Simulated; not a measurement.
# K2TiF6 (P-3m1): V_K, q = −1

How does the lattice of K2TiF6 (P-3m1) respond to V_K at charge −1, and which states lie at the filling edge? The model is a cell of 54 host atoms with 1 K taken out.

Calculated with an electronic-structure code; plane-wave PAW DFT, PBEsol; relaxation and single points of a defect supercell at fixed charge in a uniform background.

## Step 1: The structure

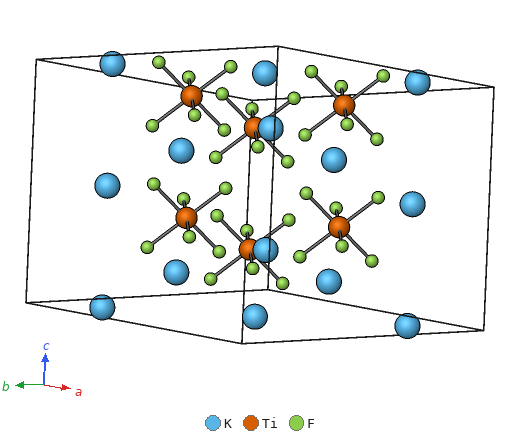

Start, viewed from a free direction; potassium blue, titanium orange, fluorine green. Some periodic images of atoms are drawn too.

The cell holds 53 atoms: 11 K, 6 Ti and 36 F. Its edges and angles: a = 9.892 Å, b = 9.892 Å, c = 9.271 Å, α = 90.0°, β = 90.0°, γ = 120.0°. It derives from K2TiF6 (space group P-3m1). Nearest the centre at fractional (0.667, 0.667, 0.650): F44 at 2.81 Å, F37 at 2.81 Å, F41 at 2.81 Å, F51 at 2.88 Å, F50 at 2.88 Å, F46 at 2.88 Å, F47 at 2.88 Å, F49 at 2.88 Å. The cell carries charge −1.

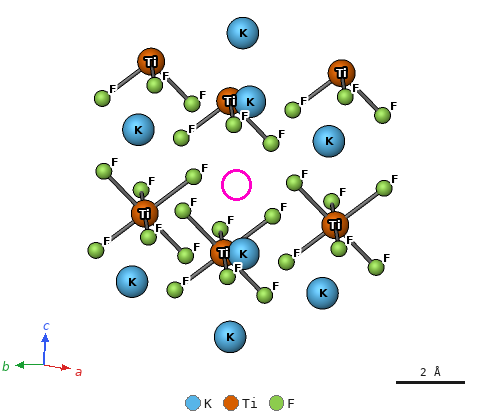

The atoms within 5 Å of the centre. A ring marks the centre wherever it is empty.

Known beforehand: the electronic dielectric constant, (2.35, 2.35, 2.30), and the static one, (9.46, 9.46, 10.69), from a response run on this crystal (DFPT, PBEsol) at that run's own cell.

The cell's shortest repeat is 9.3 Å.

## Step 2: Relaxing the atoms, PBEsol

Each atom starts 0.05 Å or so off its site in a random direction: a symmetric start keeps its symmetry, and would miss off-centre moves and Jahn–Teller distortions. Forces are taken at one point at (¼, ¼, ¼). The cell holds 1 electron more than the neutral one, with a uniform background that keeps it neutral on the whole.

Input file qm1.relax/input.yaml:

```yaml
crystal:
  lattice:
    - [8.56710139, 4.94621829, 0.0]
    - [-8.56710139, 4.94621829, 0.0]
    - [0.0, 0.0, 9.27079575]
  atoms:
    - { symbol: K, position: [0.0, 0.66666667, 0.34990606] }
    - { symbol: K, position: [0.33333333, 0.33333333, 0.34990606] }
    - { symbol: K, position: [0.66666667, 0.0, 0.34990606] }
    - { symbol: K, position: [0.0, 0.33333333, 0.15009394] }
    - { symbol: K, position: [0.33333333, 0.0, 0.15009394] }
    - { symbol: K, position: [0.66666667, 0.66666667, 0.15009394] }
    - { symbol: Ti, position: [0.0, 0.0, 0.0] }
    - { symbol: Ti, position: [0.33333333, 0.66666667, 0.0] }
    - { symbol: Ti, position: [0.66666667, 0.33333333, 0.0] }
    - { symbol: F, position: [0.15707123, 0.0, 0.38727706] }
    - { symbol: F, position: [0.49040457, 0.66666667, 0.38727706] }
    - { symbol: F, position: [0.8237379, 0.33333333, 0.38727706] }
    - { symbol: F, position: [0.0, 0.15707123, 0.38727706] }
    - { symbol: F, position: [0.33333333, 0.8237379, 0.38727706] }
    - { symbol: F, position: [0.66666667, 0.49040457, 0.38727706] }
    - { symbol: F, position: [0.1762621, 0.50959543, 0.38727706] }
    - { symbol: F, position: [0.50959543, 0.1762621, 0.38727706] }
    - { symbol: F, position: [0.84292877, 0.84292877, 0.38727706] }
    - { symbol: F, position: [0.15707123, 0.15707123, 0.11272294] }
    - { symbol: F, position: [0.49040457, 0.8237379, 0.11272294] }
    - { symbol: F, position: [0.8237379, 0.49040457, 0.11272294] }
    - { symbol: F, position: [0.1762621, 0.66666667, 0.11272294] }
    - { symbol: F, position: [0.50959543, 0.33333333, 0.11272294] }
    - { symbol: F, position: [0.84292877, 0.0, 0.11272294] }
    - { symbol: F, position: [0.0, 0.84292877, 0.11272294] }
    - { symbol: F, position: [0.33333333, 0.50959543, 0.11272294] }
    - { symbol: F, position: [0.66666667, 0.1762621, 0.11272294] }
    - { symbol: K, position: [0.0, 0.66666667, 0.84990606] }
    - { symbol: K, position: [0.33333333, 0.33333333, 0.84990606] }
    - { symbol: K, position: [0.66666667, 0.0, 0.84990606] }
    - { symbol: K, position: [0.0, 0.33333333, 0.65009394] }
    - { symbol: K, position: [0.33333333, 0.0, 0.65009394] }
    - { symbol: Ti, position: [0.0, 0.0, 0.5] }
    - { symbol: Ti, position: [0.33333333, 0.66666667, 0.5] }
    - { symbol: Ti, position: [0.66666667, 0.33333333, 0.5] }
    - { symbol: F, position: [0.15707123, 0.0, 0.88727706] }
    - { symbol: F, position: [0.49040457, 0.66666667, 0.88727706] }
    - { symbol: F, position: [0.8237379, 0.33333333, 0.88727706] }
    - { symbol: F, position: [0.0, 0.15707123, 0.88727706] }
    - { symbol: F, position: [0.33333333, 0.8237379, 0.88727706] }
    - { symbol: F, position: [0.66666667, 0.49040457, 0.88727706] }
    - { symbol: F, position: [0.1762621, 0.50959543, 0.88727706] }
    - { symbol: F, position: [0.50959543, 0.1762621, 0.88727706] }
    - { symbol: F, position: [0.84292877, 0.84292877, 0.88727706] }
    - { symbol: F, position: [0.15707123, 0.15707123, 0.61272294] }
    - { symbol: F, position: [0.49040457, 0.8237379, 0.61272294] }
    - { symbol: F, position: [0.8237379, 0.49040457, 0.61272294] }
    - { symbol: F, position: [0.1762621, 0.66666667, 0.61272294] }
    - { symbol: F, position: [0.50959543, 0.33333333, 0.61272294] }
    - { symbol: F, position: [0.84292877, 0.0, 0.61272294] }
    - { symbol: F, position: [0.0, 0.84292877, 0.61272294] }
    - { symbol: F, position: [0.33333333, 0.50959543, 0.61272294] }
    - { symbol: F, position: [0.66666667, 0.1762621, 0.61272294] }
  host:
    repeats: [1, 1, 2]
    atoms:
      - { symbol: K, position: [0.0, 0.66666667, 0.69981213] }
      - { symbol: K, position: [0.33333333, 0.33333333, 0.69981213] }
      # ... 25 more atoms of the perfect host
total_charge: -1
basis:
  ecutwfc: 420
  xc_grid: 2
hamiltonian:
  xc: pbesol
kpoints:
  mp_grid: { grid: [1, 1, 1], shift: [0.25, 0.25, 0.25] }
scf:
  occupations: { method: fixed }
  max_iter: 100
output:
  forces: true
  charged_corrections:
    epsilon: [2.35, 2.35, 2.3]
    static_epsilon: [9.46, 9.46, 10.69]
    defect_position: [0.666667, 0.666667, 0.650094]
relax:
  f_tol: 0.02
  max_steps: 80
  random_displacement: { amplitude: 0.05, seed: 8944 }
checkpoint:
  write: "../qm1.relax.run"
  compress: false
  write_wavefunctions: true
  write_every: 100000
```

On the command line:

```bash
$ dft run input.yaml --threads 4 --pin off --max-ram 7536MiB --backend cpu --events-out ev --progress --plain --runs-dir out
```

Numbers of over 12 decimals in the logs are rounded to 6 here.

Log:

```text
[... repeated set-up lines and file paths are left out, and long positions are rounded to six places ...]
Engine: dft, aarch64-unknown-linux-gnu
Pseudopotentials: kind: paw
Pseudopotential: K, paw, valence charge 9, recommended cutoff 420 eV (normal), K.paw
Pseudopotential: Ti, paw, valence charge 12, recommended cutoff 420 eV (normal), Ti.paw
Pseudopotential: F, paw, valence charge 7, recommended cutoff 420 eV (normal), F.paw
Functional definition: PBEsol
  exchange = pbesol_x
  correlation = pbesol_c
Crystal: 53 atoms, lattice volume = 785.695 Å³
Basis set: ecut = 420 eV, 15427 PW (Γ), exchange–correlation on 144×144×128 points (8 copies of the dense FFT grid, shifted against one another)
Bands: 265, of which v1, the nominal top of the filled ones, is band 212 counted from 1 (211 counted from 0)
Symmetry: 1 space group operations
k-points: 1
Non-local potential: K, projectors of the file, l = 0: 3, l = 1: 2, l = 2: 2
Non-local potential: Ti, projectors of the file, l = 0: 3, l = 1: 2, l = 2: 3, l = 3: 1
Non-local potential: F, projectors of the file, l = 0: 2, l = 1: 2, l = 2: 1
PAW form: soft (Blöchl's): semilocal exchange-correlation on the pseudo side does not see the compensation charge
PAW frozen core: K, regenerated for the run's functional, and the local potential with it (the file was generated under x = pbe(κ = 0.804, μ = 0.219515), c = pbe(β = 0.066725))
PAW frozen core: Ti, regenerated for the run's functional, and the local potential with it (the file was generated under x = pbe(κ = 0.804, μ = 0.219515), c = pbe(β = 0.066725))
PAW frozen core: F, regenerated for the run's functional, and the local potential with it (the file was generated under x = pbe(κ = 0.804, μ = 0.219515), c = pbe(β = 0.066725))
PAW one-centre angular grid: K, 110 points (default); XC on 64 Gauss nodes
PAW one-centre angular grid: Ti, 590 points (default); XC on 64 Gauss nodes
PAW one-centre angular grid: F, 110 points (default); XC on 64 Gauss nodes
Initial density: superposition of atomic densities (neutral atoms scaled as one to the charged cell's electrons: chi_scale 0, normalization atom), corrected by the library's trained network
Initial wavefunctions: pseudopotential atomic-orbital guess
Functional: x = pbesol(κ = 0.804, μ = 0.123457), c = pbesol(β = 0.046)
SCF iter   1: F=—  HF=-60403.218236 eV  |F-HF|=—  |Δ(HF+E_count)|=         —  Δρ=1.77e-2  dr2=1.49e0  ethr=1.77e-3  ⟨swp⟩=4.0  Hψ=868  notcnv=0  defer=35
preconditioner: auto → Resta (q_TF=auto, 2.462 Å⁻¹)  ε∞=3.7  [insulator: Δε(μ)=4.431 eV  Ē_g=15.578 eV  n_scr=198 (ndim 8)  ℏωp=25.7 eV  f_vac=0.104  ε∞_Penn≈3.7]
SCF iter   2: F=—  HF=-60402.828446 eV  |F-HF|=—  |Δ(HF+E_count)|=   3.90e-1  Δρ=5.52e-3  dr2=2.48e-1  ethr=3.52e-4  ⟨swp⟩=2.0  Hψ=461  notcnv=0  defer=45
SCF iter   3: F=—  HF=-60402.782823 eV  |F-HF|=—  |Δ(HF+E_count)|=   4.56e-2  Δρ=1.84e-3  dr2=2.55e-2  ethr=5.85e-5  ⟨swp⟩=3.0  Hψ=447  notcnv=0  defer=51
SCF iter   4: F=—  HF=-60402.780513 eV  |F-HF|=—  |Δ(HF+E_count)|=   2.31e-3  Δρ=7.02e-4  dr2=3.96e-3  ethr=6.00e-6  ⟨swp⟩=2.0  Hψ=333  notcnv=0  defer=51
SCF iter   5: F=—  HF=-60402.781257 eV  |F-HF|=—  |Δ(HF+E_count)|=   7.43e-4  Δρ=3.81e-4  dr2=8.98e-4  ethr=9.35e-7  ⟨swp⟩=2.0  Hψ=420  notcnv=0  defer=51
SCF iter   6: F=—  HF=-60402.781167 eV  |F-HF|=—  |Δ(HF+E_count)|=   9.00e-5  Δρ=9.22e-5  dr2=6.63e-5  ethr=2.12e-7  ⟨swp⟩=2.0  Hψ=393  notcnv=0  defer=51
SCF iter   7: F=—  HF=-60402.781199 eV  |F-HF|=—  |Δ(HF+E_count)|=   3.18e-5  Δρ=3.99e-5  dr2=1.39e-5  ethr=2.36e-9  ⟨swp⟩=4.0  Hψ=788  notcnv=0
SCF iter   8: F=-60402.781196 eV  HF=-60402.781200 eV  |F-HF|=4.11e-6  |Δ(HF+E_count)|=   1.92e-6  Δρ=2.56e-5  dr2=5.51e-6  ethr=2.36e-9  ⟨swp⟩=4.0  Hψ=763  notcnv=0
SCF 1 converged in 8 iterations: F = -60402.781196 eV  dr2 = 5.51e-6
  greatest PAW one-centre occupation: 0.999 electrons in one spin orbital (limit 2), on the Ti atom at site 7 (counted from 0), in its partial waves of l = 0
relax step   1: F+E_penalty+E_count = -60402.78119633 eV  Δ(F+E_penalty+E_count) = +0.000e0 eV  max|allowed force component| = 1.913e0 eV/Å  Δτ_max = 0.0000 Å  (8 SCF iters, dr2 threshold 1.00e-5 eV, accepted)
[... the SCF cycles and remarks between the steps are left out from here to the last step ...]
relax step   2: F+E_penalty+E_count = -60403.40792813 eV  Δ(F+E_penalty+E_count) = -6.267e-1 eV  max|allowed force component| = 8.186e-1 eV/Å  Δτ_max = 0.1992 Å  (7 SCF iters, dr2 threshold 1.00e-4 eV, accepted)
relax step   3: F+E_penalty+E_count = -60403.55339360 eV  Δ(F+E_penalty+E_count) = -1.455e-1 eV  max|allowed force component| = 4.199e-2 eV/Å  Δτ_max = 0.1452 Å  (7 SCF iters, dr2 threshold 4.19e-5 eV, accepted)
SCF iter   1: F=—  HF=-60403.563712 eV  |F-HF|=—  |Δ(HF+E_count)|=         —  Δρ=1.99e-3  dr2=2.11e-2  ethr=1.14e-4  ⟨swp⟩=5.0  Hψ=519  notcnv=0  defer=42
SCF iter   2: F=—  HF=-60403.558184 eV  |F-HF|=—  |Δ(HF+E_count)|=   5.53e-3  Δρ=9.16e-4  dr2=4.01e-3  ethr=4.98e-6  ⟨swp⟩=2.0  Hψ=426  notcnv=0  defer=51
SCF iter   3: F=—  HF=-60403.557208 eV  |F-HF|=—  |Δ(HF+E_count)|=   9.76e-4  Δρ=3.60e-4  dr2=8.29e-4  ethr=9.45e-7  ⟨swp⟩=2.0  Hψ=373  notcnv=0  defer=51
SCF iter   4: F=—  HF=-60403.557081 eV  |F-HF|=—  |Δ(HF+E_count)|=   1.27e-4  Δρ=1.14e-4  dr2=9.09e-5  ethr=1.95e-7  ⟨swp⟩=2.0  Hψ=369  notcnv=0  defer=35
SCF iter   5: F=—  HF=-60403.557040 eV  |F-HF|=—  |Δ(HF+E_count)|=   4.14e-5  Δρ=5.52e-5  dr2=2.30e-5  ethr=2.14e-8  ⟨swp⟩=2.0  Hψ=397  notcnv=0  defer=35
SCF iter   6: F=—  HF=-60403.557039 eV  |F-HF|=—  |Δ(HF+E_count)|=   1.30e-6  Δρ=2.41e-5  dr2=4.04e-6  ethr=5.43e-9  ⟨swp⟩=2.0  Hψ=424  notcnv=0  defer=35
SCF iter   7: F=—  HF=-60403.557040 eV  |F-HF|=—  |Δ(HF+E_count)|=   1.22e-6  Δρ=6.52e-6  dr2=3.50e-7  ethr=9.53e-10  ⟨swp⟩=2.0  Hψ=337  notcnv=0  defer=35
SCF iter   8: F=-60403.557040 eV  HF=-60403.557040 eV  |F-HF|=1.82e-8  |Δ(HF+E_count)|=   2.89e-7  Δρ=2.96e-6  dr2=5.73e-8  ethr=2.36e-11  ⟨swp⟩=4.0  Hψ=811  notcnv=0
SCF 4 converged in 8 iterations: F = -60403.557040 eV  dr2 = 5.73e-8
relax step   4: F+E_penalty+E_count = -60403.55704004 eV  Δ(F+E_penalty+E_count) = -3.646e-3 eV  max|allowed force component| = 7.102e-3 eV/Å  Δτ_max = 0.0270 Å  (8 SCF iters, accepted)
NSCF: frozen V_eff on 1 k-points
the band table was solved once a step of the walk had ended and its energy, with any forces and stress, was formed, with the checks that follow a solve (1115 applications of the Hamiltonian). They found nothing against the state; [...]
SCF converged after 8 iterations
Free energy (F): -60403.557040 eV
Harris-Foulkes:  -60403.557040 eV  (|F-HF|=1.82e-8)
Internal energy: -60403.557040 eV  (E = F + TS)
E sigma→0 (E₀):  -60403.557040 eV
Fermi energy:    1.274709 eV
--- Per-component energies (eV) ---
  E_band       = -4089.378781
  E_kinetic    = 11852.252444
  E_local      = -37463.087125  (includes V_loc(G=0)·N_el)
  E_nonlocal   = 2818.555182
  E_hartree    = 14291.542923
  E_xc         = -4895.329855
  E_vxc        = -6200.644671  (∫ρ·V_xc dr)
  E_paw        = -21463.381514  (= ΣΔE_a)
  E_vpaw       = -3679.608488  (= ΣTr[D̂ρ^β])
  E_aug_tail   = 0.072900  (compensation charges beyond the density's cutoff)
  E_ewald      = -25547.732973
  E_core_change = 3.550978  (= ΣΔE_core)
  E_smearing   = -0.000000  (= −TS)
  E_closure    = 0.000000  (closes the sum)
  E_deformation_potential = -12.705293  (in the stress; not in F)
  Σ components = -60403.557040   (vs F -60403.557040, Δ=0.00e0)
--- Forces (eV/Å), atoms counted from 1 ---
  atom   1  K     -0.00031649     0.00006305    -0.00059476
  atom   2  K     -0.00100750     0.00056733    -0.00009451
  [... 15 atoms left out ...]
  atom  18  F     -0.00020575     0.00270864    -0.00095287
  [... 18 atoms left out ...]
  atom  37  F      0.00125293     0.00077171    -0.00269663
  [... 3 atoms left out ...]
  atom  41  F     -0.00110967    -0.00019108    -0.00158477
  [... 2 atoms left out ...]
  atom  44  F     -0.00040097    -0.00123976    -0.00187175
  [... 1 atom left out ...]
  atom  46  F      0.00197182     0.00010999     0.00273840
  atom  47  F     -0.00183241    -0.00014958     0.00214337
  [... 1 atom left out ...]
  atom  49  F     -0.00124028     0.00171995     0.00147802
  atom  50  F      0.00005843    -0.00180006     0.00211251
  atom  51  F     -0.00135936    -0.00166906     0.00197043
  atom  52  F      0.00126627     0.00167139     0.00253838
  [... 1 atom left out ...]
  max |Σ_I F_I| component: 5.02e-5 eV/Å
--- Charged-cell corrections in eV (Makov–Payne, q = -1.000 e, ε = [9.460, 9.460, 10.690]) ---
  F (periodic)     = -60403.557040  (uncorrected; the corrections below are reported, never added to it)
  E_corr1          = +0.226330  (monopole, q²α_M/2ε̄L, of the cell on which ε is isotropic)
  F Makov-Payne    = -60403.330710  (F + E_corr1; no measured alignment; for a localised charge, not one spread in a band: unchecked)
  no potential alignment in this run, which stands beside a crystal: run the host's input off dft write-host-input, and read the two finished runs by dft place-levels (neither reads a slab, a wire or a sheet, whose cell leaves a vacuum)
--- Band table (eV) ---
  k-point 0: bands = ["-53.6216", "-53.6212", "-53.6212", "-53.5886", [... 257 left out ...] "12.6445", "12.6892", "12.7129", "12.7714"]
--- Relaxed structure (4 steps of the walk, 4 accepted, 0 SCFs on fresh bases) ---
  F+E_penalty+E_count = -60403.55704004 eV   max|allowed force component| = 7.102e-3 eV/Å
  atoms:
    - { symbol: K, position: [-0.003369, 0.666679, 0.355485] }
    - { symbol: K, position: [0.336915, 0.336735, 0.355441] }
    [... 15 atoms left out ...]
    - { symbol: F, position: [0.850755, 0.850583, 0.381431] }
    [... 18 atoms left out ...]
    - { symbol: F, position: [0.486251, 0.666679, 0.894291] }
    [... 3 atoms left out ...]
    - { symbol: F, position: [0.666791, 0.486344, 0.894641] }
    [... 2 atoms left out ...]
    - { symbol: F, position: [0.847201, 0.847005, 0.894510] }
    [... 1 atom left out ...]
    - { symbol: F, position: [0.483221, 0.828307, 0.608319] }
    - { symbol: F, position: [0.828404, 0.483074, 0.608980] }
    [... 1 atom left out ...]
    - { symbol: F, position: [0.505351, 0.321493, 0.609144] }
    - { symbol: F, position: [0.850543, 0.011860, 0.608743] }
    - { symbol: F, position: [0.012142, 0.850398, 0.608713] }
    - { symbol: F, position: [0.321685, 0.505246, 0.608402] }
    [... 1 atom left out ...]
```

Wall time 73 s (4 threads of Arm Neoverse N1, shared host); peak memory 1.5 GiB; 4.5 min of CPU time.

The steps of the relaxation:

| step | energy less that of the first step (eV) | largest force component (eV/Å) |
| --- | --- | --- |
| 1 | 0.0000 | 1.9130 |
| 2 | -0.6267 | 0.8186 |
| 3 | -0.7722 | 0.0420 |
| 4 | -0.7758 | 0.0071 |

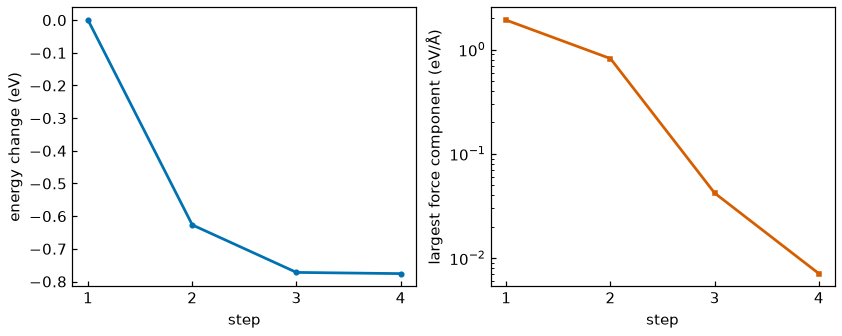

Energy and largest force along the relaxation.

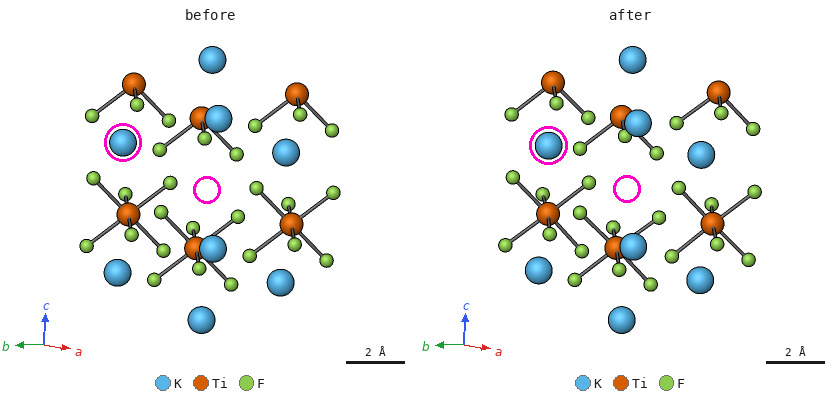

Before and after: the atoms that start within 5 Å of the centre. K30, which moves most, is ringed if it is among them. A ring with no atom in it marks the empty centre.

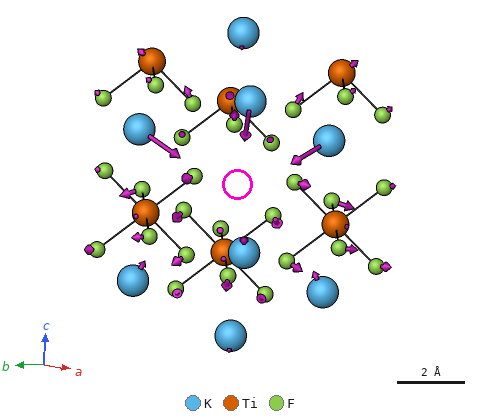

Displacements in the relaxation from the typed sites near the centre, exaggerated; the longest in the cell stands for 0.26 Å. A ring marks the centre wherever it is empty.

The atoms that moved most (Å, from the sites as typed, ahead of the random displacement):

| atom | dx | dy | dz | length |
| --- | --- | --- | --- | --- |
| K30 | 0.185 | -0.106 | -0.145 | 0.258 |
| K29 | 0.000 | 0.211 | -0.144 | 0.255 |
| K28 | -0.181 | -0.105 | -0.142 | 0.253 |
| F51 | 0.040 | 0.096 | -0.036 | 0.110 |
| F46 | -0.101 | -0.014 | -0.040 | 0.110 |
| F52 | -0.063 | -0.080 | -0.039 | 0.109 |
| F47 | 0.102 | -0.014 | -0.034 | 0.109 |
| F50 | -0.037 | 0.096 | -0.036 | 0.108 |

The largest force component ends at 0.0071 eV/Å, within the tolerance of 0.02 eV/Å. The energy fell by 0.78 eV, counted from the randomly displaced start.

The atoms nearest to the centre after the run:

```csv
atom,distance (Å)
F37,2.883
F44,2.885
F41,2.885
F52,2.983
F49,2.983
F46,2.984
F50,2.984
F47,2.985
F51,2.986
```

(Continued in part 2 of 2.)

[Logs are printed without paths, hosts, clocks, repeated set-up lines and the standing remarks that a program may print on its own settings, such as how far it seeks lower states.]

[Hosts, paths, dates, database ids (printed as entryN), source tags and the programs' standing remarks are cut or masked in the printed files.]

[A defect's name tells the site on which it was built; relaxed atoms can leave that site.]

[For some hosts the program warned that the k-mesh of the response run may be too coarse for force constants and the static dielectric constant; such warnings are not shown here.]
